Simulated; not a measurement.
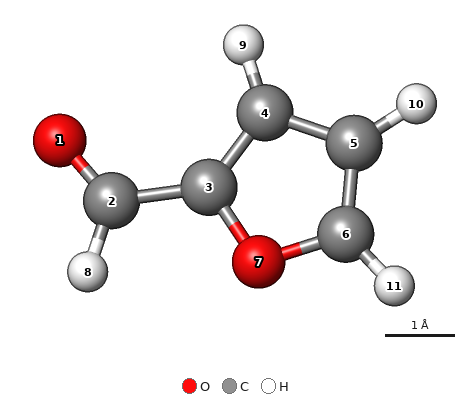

Fig. 1: The input geometry (ball-and-stick view, seen at a tilt; atoms are numbered from 1 in the order of the input). Bond lengths as drawn: C–C 1.36 to 1.45 Å, C–H 1.08 to 1.11 Å and C–O 1.21 to 1.36 Å.

## Single-point calculation, with input and output: C$_{5}$H$_{4}$O$_{2}$ (charge +1)

- system: C$_{5}$H$_{4}$O$_{2}$, charge +1, multiplicity 2
- method: UHF-CCSD(T), frozen core/def2-TZVPP

The geometry is the cation at the geometry of the neutral molecule. The geometry comes from this level: PBE0-D4/def2-TZVP.

Input
```yaml
crystal:
  periodic: [false, false, false]
  atoms:
    - {symbol: O, position_ang: [0.373810, -1.655455, 2.358308]}
    - {symbol: C, position_ang: [0.067879, -1.680751, 1.190923]}
    - {symbol: C, position_ang: [0.020904, -0.505865, 0.343423]}
    - {symbol: C, position_ang: [0.272860, 0.816259, 0.567523]}
    - {symbol: C, position_ang: [0.051244, 1.476855, -0.663075]}
    - {symbol: C, position_ang: [-0.319040, 0.508489, -1.544850]}
    - {symbol: O, position_ang: [-0.342572, -0.693025, -0.954778]}
    - {symbol: H, position_ang: [-0.203684, -2.624894, 0.676595]}
    - {symbol: H, position_ang: [0.579074, 1.240674, 1.510056]}
    - {symbol: H, position_ang: [0.150885, 2.529275, -0.874553]}
    - {symbol: H, position_ang: [-0.585956, 0.531438, -2.589073]}
basis:
  gaussian: {orbitals: def2-TZVPP}
total_charge: 1
magnetization: {spin_polarized: true, initial_magnetization: 1}
correlation: {method: ccsd_t}
scf: {omitted_lower_state_checks: [cluster_reference]}
```

Launch command:
```bash
dft run in.yaml --threads 2 --pin off --events-out ev --progress --plain --max-ram 32768MiB --backend cuda --devices 0, --max-vram 18GiB
```

What the program printed
```
Functional definition: HF
  name "HF"
  cite "Fock, Z. Phys. 61, 126 (1930) doi:10.1007/BF01340294"
  parent pbe
  exchange = exact_x
  correlation = 0
these checks for a lower state are left out or cut short: cluster_reference
1698 factors; integrals over basis functions are off by at most 1.2e-3 eV
mean field evaluation 1: about -9277.9226 eV, gradient 3.8e1 eV
mean field evaluation 2: about -9277.9320 eV, gradient 3.8e1 eV
mean field evaluation 4: about -9284.2496 eV, gradient 5.1e0 eV
mean field evaluation 8: about -9284.5494 eV, gradient 8.3e-1 eV
mean field evaluation 16: about -9284.6576 eV, gradient 4.8e-5 eV
mean field evaluation 32: about -9284.5823 eV, gradient 3.2e0 eV
mean field -9284.65762985 eV, -341.2048745299 hartree, gradient 2.2e-6 eV, S^2 1.034810; 6 other end points of the search recorded, 0 dependent functions left out
7 core orbitals not correlated: weight in the atoms' cores, before any rotation towards them, 1.000 or more for the frozen orbitals, at most 0.000 for the correlated occupied ones
reference -9284.65762985 eV, -341.2048745299 hartree; 18, 17 occupied and 248, 249 virtual orbitals, 1698 factors
second order -31.31964006 eV of doubles, -0.00000000 eV of singles
cycle   1  -31.23347614 eV  change    8.6e-2 eV  update   1.5e-1
cycle   2  -32.16750605 eV  change   -9.3e-1 eV  update   5.6e-2
cycle   3  -32.49881691 eV  change   -3.3e-1 eV  update   4.4e-2
cycle   4  -32.52764752 eV  change   -2.9e-2 eV  update   2.3e-2
cycle   5  -32.54035443 eV  change   -1.3e-2 eV  update   1.2e-2
cycle   6  -32.55307738 eV  change   -1.3e-2 eV  update   5.8e-3
cycle   7  -32.55796830 eV  change   -4.9e-3 eV  update   3.1e-3
cycle   8  -32.55939835 eV  change   -1.4e-3 eV  update   1.6e-3
cycle   9  -32.56030599 eV  change   -9.1e-4 eV  update   7.5e-4
cycle  10  -32.56021780 eV  change    8.8e-5 eV  update   3.6e-4
cycle  11  -32.56014179 eV  change    7.6e-5 eV  update   1.7e-4
cycle  12  -32.56024505 eV  change   -1.0e-4 eV  update   8.4e-5
cycle  13  -32.56028124 eV  change   -3.6e-5 eV  update   4.6e-5
cycle  14  -32.56031072 eV  change   -2.9e-5 eV  update   3.1e-5
cycle  15  -32.56033220 eV  change   -2.1e-5 eV  update   2.2e-5
```

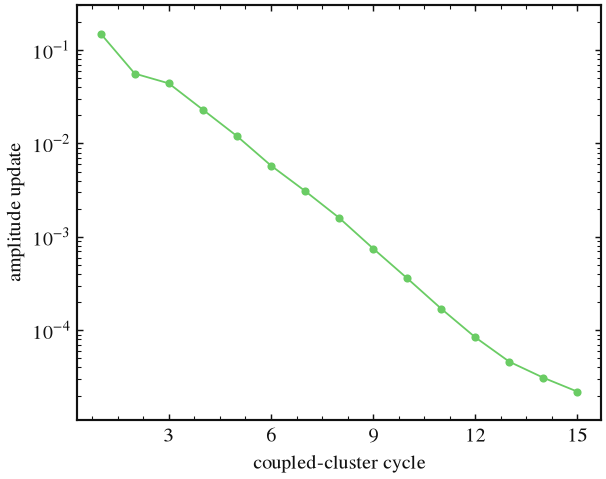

Fig. 2: Convergence of the coupled-cluster equations: amplitude update against the coupled-cluster cycle. The residual falls at every step.

```
perturbative correction -1.58621262 eV, -0.0582922386 hartree
Total energy: -9318.80417467 eV, -342.4597369067 hartree
Checks for a lower state left out: cluster_reference
```

Results in brief

```json
{"quantity": "outcome", "value": "converged"}
{"quantity": "total energy", "value": "−9318.8042 eV"}
{"quantity": "mean-field energy", "value": "−9284.6576 eV"}
{"quantity": "CCSD correlation", "value": "−32.5603 eV"}
{"quantity": "(T) correction", "value": "−1.5862 eV"}
{"quantity": "T1 diagnostic", "value": "0.033"}
{"quantity": "⟨S²⟩", "value": "1.035"}
{"quantity": "SCF solution under orbital rotations", "value": "stable"}
{"quantity": "hardware", "value": "2 CPU threads, shared host"}
{"quantity": "wall time", "value": "28 s (CPU time 25 s)"}
{"quantity": "peak memory", "value": "1.2 GiB"}
```

Notes

⟨S²⟩ is 1.03 against 0.75 for a pure state: the solution is spin-contaminated.

Hardware: one NVIDIA H100 GPU, with 2 threads of AMD EPYC 7R13. The machine and GPU were shared with other jobs. The program was a development build.
